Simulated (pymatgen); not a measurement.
# EuRhGe₃ seen with X-rays and with neutrons

EuRhGe₃ (space group I4mm, No. 107); a = 4.410 Å and c = 10.070 Å (computed by DFT). Both patterns were computed from this one structure by kinematic theory, for X-rays of 0.4592 Å and neutrons of 1 Å (nuclear scattering alone). The axis d doesn’t depend on the wavelength, so lines of the same planes stand at the same place.

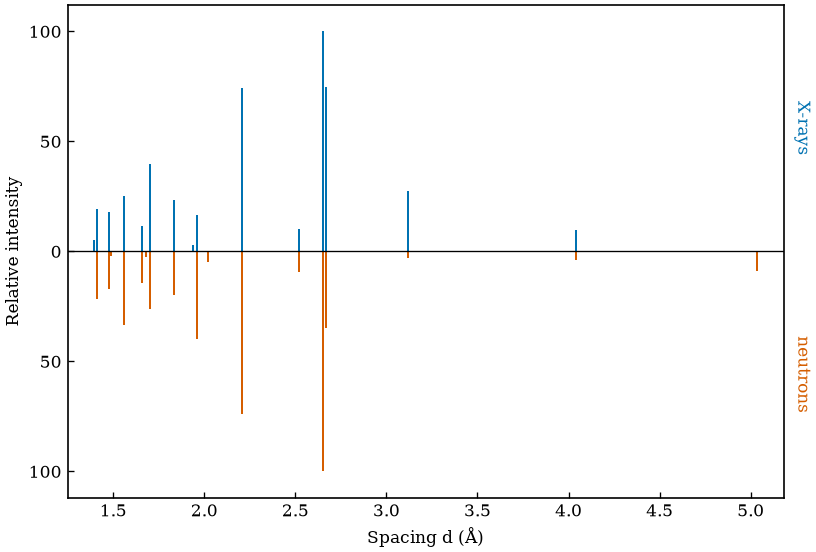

(112), at d = 2.651 Å, is the strongest line with both in the range shown. (103) goes from 75 % with X-rays to 35 % with neutrons. X-rays scatter from electrons, so Eu with 63 of them outweighs Ge with 32, and the atoms' scattering falls off towards small d. Neutrons scatter from nuclei, without such a fall-off, and with scattering lengths that have nothing to do with the number of electrons: 7.2 fm for Eu, 5.9 fm for Rh and 8.2 fm for Ge. The X-ray pattern was computed with B factors of 0.8 to 1.2 Å², the neutron pattern with B factors of 0.8 to 1.4 Å². Both patterns are scaled to their strongest line in the range shown; lines under about 2 % are missing.

Measured cost of the runs behind these results (pymatgen, EuGe3Rh), all on 1 thread of Arm Neoverse V2, shared host:

| run | wall time |
| --- | --- |
| X-ray powder pattern | 1.3 s |
| neutron powder pattern | 1.3 s |
